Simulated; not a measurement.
# HfH3F: a trial structure relaxed

Where does this trial cell of HfH3F go when cell and atoms are let free?

Program: an electronic-structure code. Level of theory: DFT PBE, scalar-relativistic, plane waves, PAW. These are calculated values, not measurements.

## Step 1: The system as given

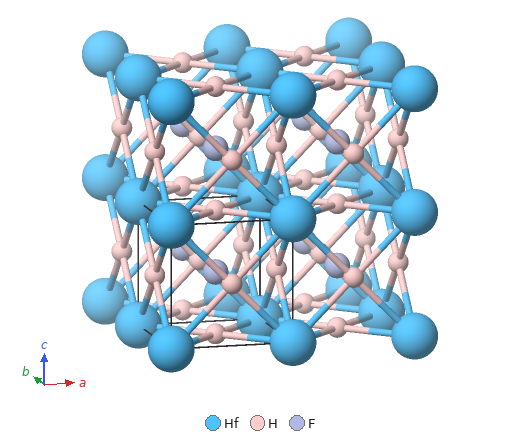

The starting structure, seen slightly off an axis (hafnium blue, hydrogen pink, fluorine light blue). 2×2×2 cells are drawn. Atoms on the faces are drawn again on the opposite ones.

Structure file:

```xyz
5
Lattice="3.6315 0.0000 0.0000 0.0000 3.6315 0.0000 0.0000 0.0000 3.6315" Properties=species:S:1:pos:R:3 pbc="T T T"
Hf    0.0000    0.0000    0.0000
H     0.0000    1.8157    1.8157
H     1.8157    1.8157    0.0000
H     1.8157    0.0000    1.8157
F     1.8157    1.8157    1.8157
```

A structure generator made this guess: species swapped into a database cell of Mn3ZnC (Pm-3m, No. 221), with H on the Mn sites, Hf on the Zn sites and F on the C sites. The dimensions are guesses.

## Step 2: The guess as it stands, on a coarse mesh

File input.yaml:

```yaml
crystal:
  lattice:
    - [3.63147752, 0.0, 0.0]
    - [0.0, 3.63147752, 0.0]
    - [0.0, 0.0, 3.63147752]
  atoms:
    - { symbol: Hf, position: [0.0, 0.0, 0.0] }
    - { symbol: H, position: [0.0, 0.5, 0.5] }
    - { symbol: H, position: [0.5, 0.5, 0.0] }
    - { symbol: H, position: [0.5, 0.0, 0.5] }
    - { symbol: F, position: [0.5, 0.5, 0.5] }
basis:
  ecutwfc: 420
kpoints:
  mp_grid: { grid: [6, 6, 6] }
hamiltonian:
  xc: pbe
scf:
  occupations: { method: gaussian, width: 0.1 }
  lower_state_search: "off"
output:
  forces: true
  stress: true
  eigenvalues: true
```

Launch:

```sh
> dft run input.yaml --threads 1 --pin off --max-ram 2560MiB --backend cpu --events-out ev --progress --plain --runs-dir out
```

Standard output, cut to the lines that bear on the results:

```text
[...]
SCF converged after 7 iterations
Free energy (F): -16572.191713 eV
[...]
E sigma→0 (E₀):  -16572.188508 eV
Entropy (-TS):   -0.006411 eV (-1.282 meV/atom)
Fermi energy:    10.583736 eV
[...]
--- Forces (eV/Å), atoms counted from 1 ---
  atom   1  Hf     0.00000000     0.00000000     0.00000000
  atom   2  H      0.00000000    -0.00000000    -0.00000000
  atom   3  H     -0.00000000    -0.00000000     0.00000000
  atom   4  H      0.00000000    -0.00000000     0.00000000
  atom   5  F      0.00000000     0.00000000     0.00000000
[...]
--- Stress (GPa, compression-positive) ---
      -10.269770       0.000000       0.000000
        0.000000     -10.269770      -0.000000
        0.000000       0.000000     -10.269770
  P = ⅓ Tr σ = -10.2698 GPa (-102.698 kbar)
--- Band table (eV; the first three rows and the last of 20) ---
  k-point 0: bands = ["-52.8944", "-21.3771", "-21.3771", "-21.3771", "-12.5783", "-2.9062", "-2.8931", "-2.8931", "-2.8931", "-2.8691", "-2.8691", "-2.8691", "3.7184", "5.8746", "5.8746", "5.8746", "7.5790", "7.5790", "13.1392", "13.1392", "13.1392", "13.9741", "13.9741"]
[...]
```

Wall time 2.3 s (1 thread of Intel Xeon Platinum 8259CL at 2.50GHz (Skylake/Cascade Lake), shared host); peak memory 0.36 GiB.

The probe gives pressure -10.3 GPa, largest force 0.00 eV/Å, gap on this mesh none (metal). A guess like this is first relaxed loosely on the coarse mesh.

## Step 3: Coarse relaxation

input.yaml: that of step 2 with these lines changed.

```diff
@@ -24 +24,6 @@
   eigenvalues: true
+relax:
+  adjacent_minimum: "off"
+  f_tol: 0.04
+  max_steps: 70
+  cell: { stress_tol: 0.4 }
```

Launch:

```sh
> dft run input.yaml --threads 1 --pin off --max-ram 2560MiB --backend cpu --events-out ev --progress --plain --runs-dir out
```

Standard output:

```text
Warning: RAYON_NUM_THREADS=1 ignored (pool sized by the plan → 1); use --threads N
Engine: dft, x86_64-unknown-linux-gnu
Pseudopotentials: kind: paw
Pseudopotential: Hf, paw, valence charge 26, recommended cutoff 420 eV (normal), Hf.paw
Pseudopotential: H, paw, valence charge 1, recommended cutoff 420 eV (normal), H.paw
Pseudopotential: F, paw, valence charge 7, recommended cutoff 420 eV (normal), F.paw
Functional definition: PBE
  parameter kappa = 0.804
  parameter beta = 0.06672455060314922
  exchange = pbe_x(kappa = kappa, mu = beta*pi^2/3)
  correlation = pbe_c(beta = beta)
Crystal: 5 atoms, lattice volume = 47.891 Å³
Basis set: ecut = 420 eV, 925 PW (Γ), exchange–correlation on 50×50×50 points (8 copies of the dense FFT grid, shifted against one another)
Bands: 23, of which v1, the nominal top of the filled ones, is band 18 counted from 1 (17 counted from 0)
Symmetry: 48 space group operations
Space group: Pm-3m (ITA 221), of the structure as read, at distance tolerance 3.6e-5 Å
k-points: 20 of 216
Non-local potential: Hf, projectors of the file, l = 0: 3, l = 1: 2, l = 2: 2, l = 3: 3
Non-local potential: H, projectors of the file, l = 0: 2, l = 1: 1
Non-local potential: F, projectors of the file, l = 0: 2, l = 1: 2, l = 2: 1
PAW form: soft (Blöchl's): semilocal exchange-correlation on the pseudo side does not see the compensation charge
PAW one-centre angular grid: Hf, 590 points (default); XC on 64 Gauss nodes
PAW one-centre angular grid: H, 110 points (default); XC on 64 Gauss nodes
PAW one-centre angular grid: F, 110 points (default); XC on 64 Gauss nodes
Initial density: superposition of atomic densities (neutral atoms: chi_scale 0, normalization atom), corrected by the library's trained network
Initial wavefunctions: pseudopotential atomic-orbital guess
Functional: x = pbe(κ = 0.804, μ = 0.2195149727645171), c = pbe(β = 0.06672455060314922)
SCF iter   1: F=—  HF=-16572.200496 eV  |F-HF|=—  |Δ(HF+E_count)|=         —  Δρ=9.53e-3  dr2=6.50e-2  ethr=1.77e-3  ⟨swp⟩=3.8  Hψ=1664  notcnv=0
preconditioner: auto → Resta (q_TF=auto, 2.602 Å⁻¹)  ε∞=6.4  [insulator: Δε(μ)=0.316 eV  Ē_g=12.224 eV  σ=0.100 eV  W_gap=0.81  n_scr=18 (ndim 8)  ℏωp=28.4 eV  f_vac=0.000  D(μ)=1.25/eV (n_scr^D=6)  ε∞_Penn≈6.4]
SCF iter   2: F=—  HF=-16572.195570 eV  |F-HF|=—  |Δ(HF+E_count)|=   4.93e-3  Δρ=5.49e-3  dr2=2.50e-2  ethr=1.80e-4  ⟨swp⟩=1.1  Hψ=621  notcnv=0
SCF iter   3: F=—  HF=-16572.192573 eV  |F-HF|=—  |Δ(HF+E_count)|=   3.00e-3  Δρ=9.63e-4  dr2=2.59e-4  ethr=6.96e-5  ⟨swp⟩=2.8  Hψ=694  notcnv=0  defer=3
SCF iter   4: F=—  HF=-16572.191874 eV  |F-HF|=—  |Δ(HF+E_count)|=   6.99e-4  Δρ=5.80e-4  dr2=1.12e-4  ethr=7.20e-7  ⟨swp⟩=2.9  Hψ=857  notcnv=0  defer=3
SCF iter   5: F=—  HF=-16572.191901 eV  |F-HF|=—  |Δ(HF+E_count)|=   2.73e-5  Δρ=1.10e-4  dr2=5.03e-6  ethr=3.11e-7  ⟨swp⟩=2.0  Hψ=760  notcnv=0  defer=3
SCF iter   6: F=—  HF=-16572.191713 eV  |F-HF|=—  |Δ(HF+E_count)|=   1.88e-4  Δρ=3.28e-5  dr2=3.34e-7  ethr=1.40e-8  ⟨swp⟩=2.1  Hψ=818  notcnv=0  defer=3
SCF iter   7: F=-16572.191713 eV  HF=-16572.191713 eV  |F-HF|=4.75e-8  |Δ(HF+E_count)|=  7.06e-10  Δρ=6.54e-6  dr2=1.19e-8  ethr=2.78e-10  ⟨swp⟩=5.7  Hψ=1724  notcnv=0
SCF 1 converged in 7 iterations: F = -16572.191713 eV  dr2 = 1.19e-8
relax step   1: F+E_penalty+E_count = -16572.19171322 eV  Δ(F+E_penalty+E_count) = +0.000e0 eV  max|allowed force component| = 2.573e-29 eV/Å  Δτ_max = 0.0000 Å  P = -10.270 GPa  Ω = 47.891 Å³  (7 SCF iters, dr2 threshold 1.00e-7 eV, accepted)
Crystal: 5 atoms, lattice volume = 41.222 Å³
Basis set: ecut = 420 eV, 799 PW (Γ), exchange–correlation on 50×50×50 points (8 copies of the dense FFT grid, shifted against one another)
Initial density: handed on by an earlier stage of this run
Initial wavefunctions: those handed on with the density
SCF iter   1: F=—  HF=-16572.705821 eV  |F-HF|=—  |Δ(HF+E_count)|=         —  Δρ=5.57e-2  dr2=1.94e0  ethr=3.10e-3  ⟨swp⟩=4.9  Hψ=1700  notcnv=0
preconditioner: auto → Kerker (q_TF=auto, 2.667 Å⁻¹)  [metal: Δε(μ)=0.094 eV  Ē_g=16.568 eV  σ=0.100 eV  W_gap=0.41  n_scr=18 (ndim 8)  ℏωp=33.7 eV  f_vac=0.000  D(μ)=2.51/eV (n_scr^D=26)]
SCF iter   2: F=—  HF=-16572.526436 eV  |F-HF|=—  |Δ(HF+E_count)|=   1.79e-1  Δρ=2.94e-2  dr2=6.63e-1  ethr=3.10e-3  ⟨swp⟩=1.3  Hψ=637  notcnv=0
preconditioner: auto → Resta (q_TF=auto, 2.667 Å⁻¹)  ε∞=5.2  [insulator: Δε(μ)=0.226 eV  Ē_g=16.539 eV  σ=0.100 eV  W_gap=0.66  n_scr=18 (ndim 8)  ℏωp=33.7 eV  f_vac=0.000  D(μ)=1.14/eV (n_scr^D=6)  ε∞_Penn≈5.2]
SCF iter   3: F=—  HF=-16572.414161 eV  |F-HF|=—  |Δ(HF+E_count)|=   1.12e-1  Δρ=8.79e-3  dr2=5.78e-2  ethr=1.84e-3  ⟨swp⟩=2.0  Hψ=542  notcnv=0  defer=3
SCF iter   4: F=—  HF=-16572.398557 eV  |F-HF|=—  |Δ(HF+E_count)|=   1.56e-2  Δρ=4.02e-3  dr2=9.28e-3  ethr=1.61e-4  ⟨swp⟩=2.0  Hψ=770  notcnv=0  defer=8
SCF iter   5: F=—  HF=-16572.396596 eV  |F-HF|=—  |Δ(HF+E_count)|=   1.96e-3  Δρ=1.18e-3  dr2=4.00e-4  ethr=2.58e-5  ⟨swp⟩=2.0  Hψ=687  notcnv=0  defer=8
SCF iter   6: F=—  HF=-16572.396540 eV  |F-HF|=—  |Δ(HF+E_count)|=   5.54e-5  Δρ=2.95e-4  dr2=3.80e-5  ethr=1.11e-6  ⟨swp⟩=2.0  Hψ=707  notcnv=0  defer=8
SCF iter   7: F=—  HF=-16572.396539 eV  |F-HF|=—  |Δ(HF+E_count)|=   1.22e-6  Δρ=7.38e-5  dr2=1.59e-6  ethr=1.06e-7  ⟨swp⟩=2.0  Hψ=795  notcnv=0  defer=8
SCF iter   8: F=-16572.396538 eV  HF=-16572.396539 eV  |F-HF|=1.07e-7  |Δ(HF+E_count)|=   3.58e-7  Δρ=1.60e-5  dr2=1.26e-7  ethr=1.39e-9  ⟨swp⟩=6.2  Hψ=2016  notcnv=0
SCF 2 converged in 8 iterations: F = -16572.396538 eV  dr2 = 1.26e-7
relax step   2: F+E_penalty+E_count = -16572.39653850 eV  Δ(F+E_penalty+E_count) = -2.048e-1 eV  max|allowed force component| = 1.676e-30 eV/Å  Δτ_max = 0.0000 Å  P = +2.729 GPa  Ω = 41.222 Å³  energy of the carried Pulay correction = +1.613e-2 eV  (8 SCF iters, dr2 threshold 5.00e-7 eV, accepted)
Crystal: 5 atoms, lattice volume = 42.463 Å³
iter 1 solved again at ethr=1.76e-4 eV; its pass at ethr=3.10e-3 eV (dr2=6.35e-2 eV) is discarded
SCF iter   1: F=—  HF=-16572.414960 eV  |F-HF|=—  |Δ(HF+E_count)|=         —  Δρ=9.74e-3  dr2=6.50e-2  ethr=1.76e-4  ⟨swp⟩=1.0  Hψ=2229  notcnv=0
preconditioner: auto → Resta (q_TF=auto, 2.654 Å⁻¹)  ε∞=5.1  [insulator: Δε(μ)=0.385 eV  Ē_g=16.506 eV  σ=0.100 eV  W_gap=0.83  n_scr=18 (ndim 8)  ℏωp=33.2 eV  f_vac=0.000  D(μ)=1.28/eV (n_scr^D=6)  ε∞_Penn≈5.1]
SCF iter   2: F=—  HF=-16572.405578 eV  |F-HF|=—  |Δ(HF+E_count)|=   9.38e-3  Δρ=4.06e-3  dr2=1.55e-2  ethr=1.76e-4  ⟨swp⟩=1.4  Hψ=472  notcnv=0
SCF iter   3: F=—  HF=-16572.402083 eV  |F-HF|=—  |Δ(HF+E_count)|=   3.49e-3  Δρ=8.41e-4  dr2=5.38e-4  ethr=4.31e-5  ⟨swp⟩=1.6  Hψ=483  notcnv=0
SCF iter   4: F=—  HF=-16572.402005 eV  |F-HF|=—  |Δ(HF+E_count)|=   7.84e-5  Δρ=4.82e-4  dr2=6.52e-5  ethr=1.49e-6  ⟨swp⟩=2.0  Hψ=813  notcnv=0
SCF iter   5: F=—  HF=-16572.401927 eV  |F-HF|=—  |Δ(HF+E_count)|=   7.84e-5  Δρ=1.80e-4  dr2=8.63e-6  ethr=1.81e-7  ⟨swp⟩=2.0  Hψ=805  notcnv=0
SCF iter   6: F=-16572.401927 eV  HF=-16572.401927 eV  |F-HF|=8.87e-8  |Δ(HF+E_count)|=   3.28e-8  Δρ=2.24e-5  dr2=1.25e-7  ethr=1.39e-9  ⟨swp⟩=3.0  Hψ=1926  notcnv=0
SCF 3 converged in 6 iterations: F = -16572.401927 eV  dr2 = 1.25e-7
relax step   3: F+E_penalty+E_count = -16572.40192675 eV  Δ(F+E_penalty+E_count) = -5.388e-3 eV  max|allowed force component| = 3.379e-30 eV/Å  Δτ_max = 0.0000 Å  P = -0.444 GPa  Ω = 42.463 Å³  energy of the carried Pulay correction = +1.294e-2 eV  (6 SCF iters, dr2 threshold 5.00e-7 eV, accepted)
Crystal: 5 atoms, lattice volume = 42.285 Å³
iter 1 solved again at ethr=3.67e-6 eV; its pass at ethr=3.10e-3 eV (dr2=1.32e-3 eV) is discarded
SCF iter   1: F=—  HF=-16572.402906 eV  |F-HF|=—  |Δ(HF+E_count)|=         —  Δρ=1.39e-3  dr2=1.31e-3  ethr=3.67e-6  ⟨swp⟩=1.0  Hψ=1777  notcnv=0
preconditioner: auto → Resta (q_TF=auto, 2.656 Å⁻¹)  ε∞=5.1  [insulator: Δε(μ)=0.361 eV  Ē_g=16.507 eV  σ=0.100 eV  W_gap=0.79  n_scr=18 (ndim 8)  ℏωp=33.3 eV  f_vac=0.000  D(μ)=1.25/eV (n_scr^D=6)  ε∞_Penn≈5.1]
SCF iter   2: F=—  HF=-16572.402729 eV  |F-HF|=—  |Δ(HF+E_count)|=   1.77e-4  Δρ=5.92e-4  dr2=3.17e-4  ethr=3.65e-6  ⟨swp⟩=1.2  Hψ=468  notcnv=0
SCF iter   3: F=—  HF=-16572.402638 eV  |F-HF|=—  |Δ(HF+E_count)|=   9.04e-5  Δρ=1.27e-4  dr2=1.35e-5  ethr=8.81e-7  ⟨swp⟩=1.7  Hψ=490  notcnv=0
SCF iter   4: F=—  HF=-16572.402634 eV  |F-HF|=—  |Δ(HF+E_count)|=   3.85e-6  Δρ=7.22e-5  dr2=1.48e-6  ethr=3.74e-8  ⟨swp⟩=2.0  Hψ=810  notcnv=0
iter 5 did not close the SCF: its close was put off for the readings that it lacked (scf_convergence_deferred on its scf_iter line)
SCF iter   5: F=-16572.402633 eV  HF=-16572.402633 eV  |F-HF|=1.73e-8  |Δ(HF+E_count)|=   1.09e-6  Δρ=2.59e-5  dr2=1.78e-7  ethr=4.12e-9  ⟨swp⟩=2.0  Hψ=723  notcnv=0
SCF iter   6: F=-16572.402633 eV  HF=-16572.402633 eV  |F-HF|=3.24e-10  |Δ(HF+E_count)|=   1.93e-8  Δρ=2.31e-6  dr2=1.42e-9  ethr=4.94e-10  ⟨swp⟩=2.7  Hψ=1667  notcnv=0
SCF 4 converged in 6 iterations: F = -16572.402633 eV  dr2 = 1.42e-9
relax step   4: F+E_penalty+E_count = -16572.40263330 eV  Δ(F+E_penalty+E_count) = -7.065e-4 eV  max|allowed force component| = 8.911e-30 eV/Å  Δτ_max = 0.0000 Å  P = -0.015 GPa  Ω = 42.285 Å³  energy of the carried Pulay correction = +1.340e-2 eV  (6 SCF iters, dr2 threshold 4.92e-7 eV, accepted)
Basis set: ecut = 420 eV, 799 PW (Γ), exchange–correlation on 48×48×48 points (8 copies of the dense FFT grid, shifted against one another)
Initial wavefunctions: pseudopotential atomic-orbital guess (no wavefunctions were taken with the density)
iter 1 solved again at ethr=5.05e-8 eV; its pass at ethr=3.10e-3 eV (dr2=1.82e-5 eV) is discarded
SCF iter   1: F=—  HF=-16572.395067 eV  |F-HF|=—  |Δ(HF+E_count)|=         —  Δρ=5.96e-4  dr2=2.15e-5  ethr=5.05e-8  ⟨swp⟩=3.0  Hψ=2879  notcnv=0
preconditioner: auto → Resta (q_TF=auto, 2.656 Å⁻¹)  ε∞=5.1  [insulator: Δε(μ)=0.364 eV  Ē_g=16.508 eV  σ=0.100 eV  W_gap=0.80  n_scr=18 (ndim 8)  ℏωp=33.3 eV  f_vac=0.000  D(μ)=1.26/eV (n_scr^D=6)  ε∞_Penn≈5.1]
SCF iter   2: F=—  HF=-16572.395286 eV  |F-HF|=—  |Δ(HF+E_count)|=   2.19e-4  Δρ=2.78e-4  dr2=4.25e-6  ethr=5.05e-8  ⟨swp⟩=2.0  Hψ=738  notcnv=0
SCF iter   3: F=—  HF=-16572.395296 eV  |F-HF|=—  |Δ(HF+E_count)|=   9.78e-6  Δρ=9.42e-5  dr2=6.43e-7  ethr=1.18e-8  ⟨swp⟩=2.0  Hψ=738  notcnv=0
SCF iter   4: F=—  HF=-16572.395295 eV  |F-HF|=—  |Δ(HF+E_count)|=   6.27e-7  Δρ=2.42e-5  dr2=7.15e-8  ethr=1.79e-9  ⟨swp⟩=2.1  Hψ=749  notcnv=0
iter 5 did not close the SCF: its close was put off for the readings that it lacked (scf_convergence_deferred on its scf_iter line)
SCF iter   5: F=-16572.395295 eV  HF=-16572.395295 eV  |F-HF|=4.18e-10  |Δ(HF+E_count)|=   6.33e-8  Δρ=2.38e-6  dr2=9.05e-10  ethr=1.99e-10  ⟨swp⟩=2.2  Hψ=816  notcnv=0
SCF iter   6: F=-16572.395295 eV  HF=-16572.395295 eV  |F-HF|=3.64e-12  |Δ(HF+E_count)|=  7.68e-10  Δρ=3.51e-7  dr2=3.51e-11  ethr=2.52e-12  ⟨swp⟩=2.1  Hψ=1659  notcnv=0
SCF 5 converged in 6 iterations: F = -16572.395295 eV  dr2 = 3.51e-11
relax step   5: F+E_penalty+E_count = -16572.39529510 eV  Δ(F+E_penalty+E_count) = +7.338e-3 eV  max|allowed force component| = 6.603e-30 eV/Å  Δτ_max = 0.0000 Å  P = -0.323 GPa  Ω = 42.285 Å³  stress off target by 3.23e-1 GPa  SCF on the basis re-selected at this cell (its energy is not comparable with the rows above)  (6 SCF iters)
basis re-selected at this cell: Δ(F+E_penalty+E_count) = +7.338e-3 eV, ΔP = -0.309 GPa vs the last step (what re-selecting the basis moved, of the pressure what is left beyond the Pulay correction that the steps carried, after the strain that the cell walked since its last selection, with what the two solves' SCF thresholds leave and, on support functions, any second-order correction that the steps lacked; it is no measure of the basis error at this ecutwfc). The dense FFT grid was sized anew with the basis: this SCF ran on 24×24×24 points, the steps before it on 25×25×25, so part of this shift can come from that change (see relax.cell in the input reference). This SCF's stress stands 3.23e-1 GPa from its target on what of the cell is left free (relax.cell.stress_tol is 4.00e-1 GPa) and its largest allowed force component is 6.60e-30 eV/Å (relax.f_tol is 4.00e-2 eV/Å): within both
SCF converged after 6 iterations
Free energy (F): -16572.395295 eV
Harris-Foulkes:  -16572.395295 eV  (|F-HF|=3.64e-12)
Internal energy: -16572.389010 eV  (E = F + TS)
E sigma→0 (E₀):  -16572.392153 eV
Entropy (-TS):   -0.006285 eV (-1.257 meV/atom)
Fermi energy:    12.623565 eV
--- Per-component energies (eV) ---
  E_band       = -147.815728
  E_kinetic    = 662.814728
  E_local      = -6319.797252  (includes V_loc(G=0)·N_el)
  E_nonlocal   = -1167.830204
  E_hartree    = 2856.731141
  E_xc         = -402.871613
  E_vxc        = -398.474965  (∫ρ·V_xc dr)
  E_paw        = -7126.135623  (= ΣΔE_a)
  E_vpaw       = 1362.011078  (= ΣTr[D̂ρ^β])
  E_aug_tail   = -0.000964  (compensation charges beyond the density's cutoff)
  E_ewald      = -5075.299222
  E_smearing   = -0.006285  (= −TS)
  E_closure    = -0.000000  (closes the sum)
  Σ components = -16572.395295   (vs F -16572.395295, Δ=0.00e0)
--- Forces (eV/Å), atoms counted from 1 ---
  atom   1  Hf    -0.00000000    -0.00000000     0.00000000
  atom   2  H      0.00000000    -0.00000000     0.00000000
  atom   3  H     -0.00000000     0.00000000     0.00000000
  atom   4  H      0.00000000     0.00000000     0.00000000
  atom   5  F      0.00000000     0.00000000     0.00000000
  max |Σ_I F_I| component: 9.06e-30 eV/Å
--- Stress (GPa, compression-positive) ---
       -0.323350      -0.000000       0.000000
       -0.000000      -0.323350      -0.000000
        0.000000      -0.000000      -0.323350
  P = ⅓ Tr σ = -0.3234 GPa (-3.234 kbar)
--- Band table (eV; the first three rows and the last of 20) ---
  k-point 0: bands = ["-50.5708", "-19.0687", "-19.0687", "-19.0687", "-11.3468", "-0.5759", "-0.5662", "-0.5662", "-0.5662", "-0.5388", "-0.5388", "-0.5388", "5.2745", "7.2092", "7.2092", "7.2092", "9.0914", "9.0914", "15.5316", "15.5316", "15.5316", "16.4031", "16.4031"]
  k-point 1: bands = ["-50.5695", "-19.1126", "-19.0652", "-19.0652", "-11.3112", "-0.5766", "-0.5688", "-0.5646", "-0.5646", "-0.5432", "-0.5372", "-0.5372", "4.8902", "7.1880", "7.1942", "7.1942", "9.3962", "10.0375", "15.2004", "15.2004", "15.4669", "15.5822", "16.6754"]
  k-point 2: bands = ["-50.5668", "-19.1993", "-19.0581", "-19.0581", "-11.2395", "-0.5778", "-0.5738", "-0.5616", "-0.5616", "-0.5512", "-0.5336", "-0.5336", "4.1100", "7.1616", "7.1616", "7.9313", "10.2954", "11.1362", "13.5819", "14.6737", "14.6737", "15.6862", "16.8885"]
  k-point 19: bands = ["-50.5552", "-19.1935", "-19.1935", "-19.1935", "-11.0444", "-0.5814", "-0.5543", "-0.5543", "-0.5543", "-0.5471", "-0.5471", "-0.5471", "4.5697", "4.5697", "4.5697", "12.3542", "12.3542", "12.3542", "15.7985", "15.7985", "15.7985", "16.8368", "16.8368"]
--- Relaxed structure (4 steps of the walk, 4 accepted, 1 SCFs on fresh bases) ---
  F+E_penalty+E_count = -16572.39529510 eV   max|allowed force component| = 6.603e-30 eV/Å   (the final SCF, on the basis selected at the relaxed cell)
  cell:  # Å, volume = 42.2852 Å³
    - [3.48387734412634, 1.3561756691726785e-33, -1.2839532962581574e-34]
    - [1.3561756691726785e-33, 3.48387734412634, 0.0]
    - [-1.2839532962581574e-34, 0.0, 3.48387734412634]
  atoms:
    - { symbol: Hf, position: [-6.054753217480136e-35, 7.784238782385114e-36, -2.2097639479840604e-36] }
    - { symbol: H, position: [1.4584442056705104e-35, 0.5, 0.5] }
    - { symbol: H, position: [0.5, 0.5, 1.1048819739887144e-36] }
    - { symbol: H, position: [0.5, -2.1424352027001438e-36, 0.5] }
    - { symbol: F, position: [0.5, 0.5, 0.5] }
```

Run time: 11 s. Hardware: 1 thread of Intel Xeon Platinum 8259CL at 2.50GHz (Skylake/Cascade Lake), shared host; peak memory 0.39 GiB.

The steps of the relaxation:

```
step  E - E(step 1) (eV/cell)  largest force component (eV/Å)  pressure (GPa)  volume (Å³)
   1                   0.0000                          0.0000          -10.27        47.89
   2                  -0.2048                          0.0000            2.73        41.22
   3                  -0.2102                          0.0000           -0.44        42.46
   4                  -0.2109                          0.0000           -0.01        42.29
   5                  -0.2036                          0.0000           -0.32        42.29
```

Step 1 is the start. Step 5 repeats the geometry before it on a plane-wave basis chosen anew for that cell, so its energy need not be comparable with the rows above.

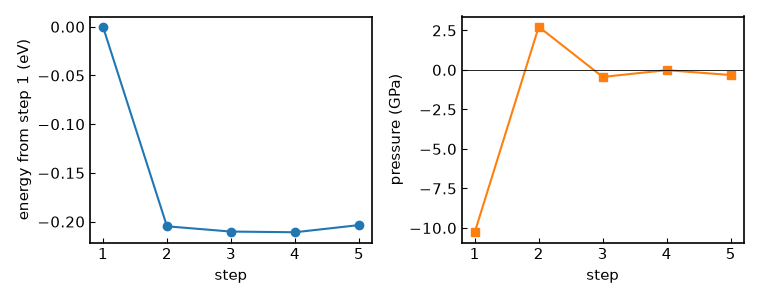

Energy and pressure along the relaxation.

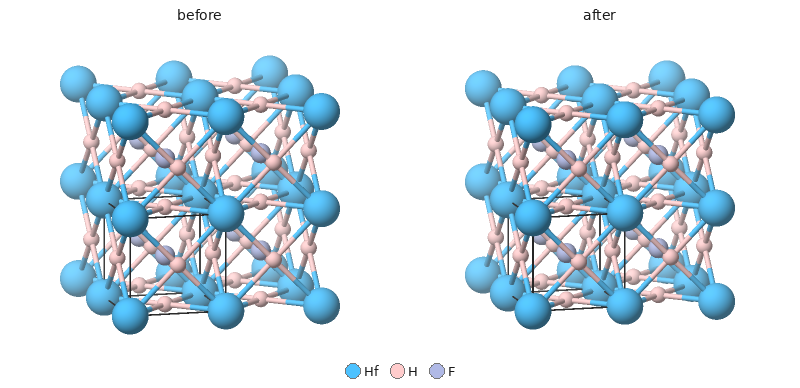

The structure before (left) and after (right) the relaxation, drawn at the same scale.

|  | before | after | change |
| --- | --- | --- | --- |
| a (Å) | 3.631 | 3.484 | -4.1 % |
| b (Å) | 3.631 | 3.484 | -4.1 % |
| c (Å) | 3.631 | 3.484 | -4.1 % |
| volume (Å³/atom) | 9.58 | 8.46 | -11.7 % |
| shortest distance (Å) | 1.816 | 1.742 | -4.1 % |
| space group (0.01 Å) | Pm-3m | Pm-3m | same |

Forces and stress were held to the start's 48 operations: a distortion of lower symmetry was not tested.

(Continued in part 2 of 2.)
